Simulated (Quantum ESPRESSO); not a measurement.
# The Ti K edge of TiSe with and without a core hole

TiSe in the orthorhombic space group Pnma, with a = 6.462 Å, b = 3.494 Å and c = 6.222 Å. Nearest to the absorbing atom are six Se at 2.52 to 2.78 Å and two Ti at 2.94 Å. Quantum ESPRESSO's XSpectra gave the spectrum, with LDA and dipole transitions into the empty bands. Each line is drawn as a Lorentzian of 0.47 eV half width that widens to 1.75 eV at 25 eV.

Both curves are for the same site and scaled to the same mean over the first 20 eV, so a change of the whole doesn't show. Each counts energy from its own Fermi level.

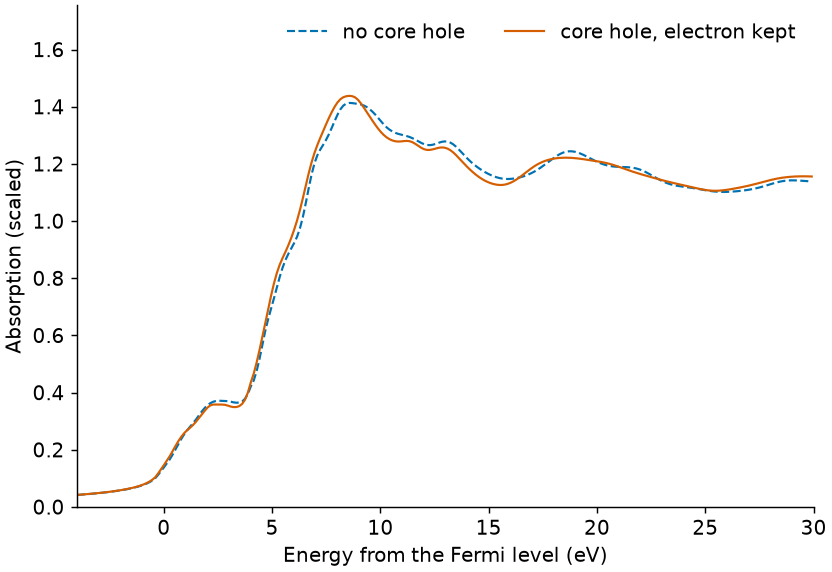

Point by point the curves differ by up to 5 % of the greatest height. A strong maximum stays near 8.6 eV. Quadrupole transitions into the 3d states, which add to the pre-edge, are left out. The cell is small for a core hole: its images are 7.0 Å away.

Unless a measurement is named, the values are calculated.

What the underlying runs cost (LDA, TiSe, cutoff 40 Ry), all on 4 MPI ranks of Arm Neoverse V1, shared host:

| program | run | atoms | k-mesh | core hole | wall time |
| --- | --- | --- | --- | --- | --- |
| Quantum ESPRESSO's pw.x | SCF | 8 | 4×8×5 | – | 52 s |
| Quantum ESPRESSO's xspectra.x | absorption spectrum | 8 | 4×7×4 | – | 2.4 min |
| Quantum ESPRESSO's pw.x | SCF | 16 | 5×5×5 | XCH | 4.3 min |
| Quantum ESPRESSO's xspectra.x | absorption spectrum | 16 | 5×5×5 | XCH | 9.9 min |

Each time is that of one step. Some steps read the files of earlier runs, which need not all be listed here.

[This study's Quantum ESPRESSO runs used version 7.5.]
